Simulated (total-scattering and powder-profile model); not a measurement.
# How small crystallites broaden the lines of CaGaSi

CaGaSi, hexagonal, space group P6̄m2 (No. 187); a = 4.108 Å and c = 4.408 Å (computed by DFT). The lines were simulated for Cu Kα₁ and Kα₂ radiation with everything equal but the crystallites: large ones, ones of 8 nm and 5 nm, and ones with a microstrain of 0.4 %. The left panel shows the shape that the simulation gives one line, without its neighbours; the right one shows the widths of all lines. All widths are those of the Kα₁ line alone; the Kα₂ line beside it widens the peak that is measured.

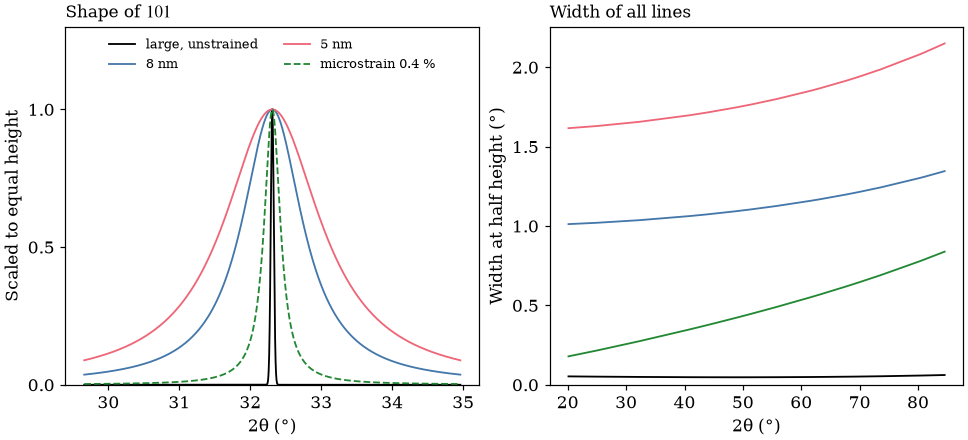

(101) at 32.3° is 0.049° wide for large, unstrained crystallites, which is the instrument's share, and 1.656° for crystallites of 5 nm. Scherrer's formula D = 0.9λ/(β cos θ), with the difference of 1.607° as β, gives 5.1 nm, close to the 5 nm put in. Microstrain, a spread of the lattice constants, broadens lines by 4ε tan θ and so acts most at high angles (0.179° to 0.839° wide over this range at 0.4 %), while the size broadens them by 1/cos θ, nearly evenly at low angles. That difference tells the two apart. The structure is taken as given: this run doesn't tell whether it is the form that the compound takes at room conditions.
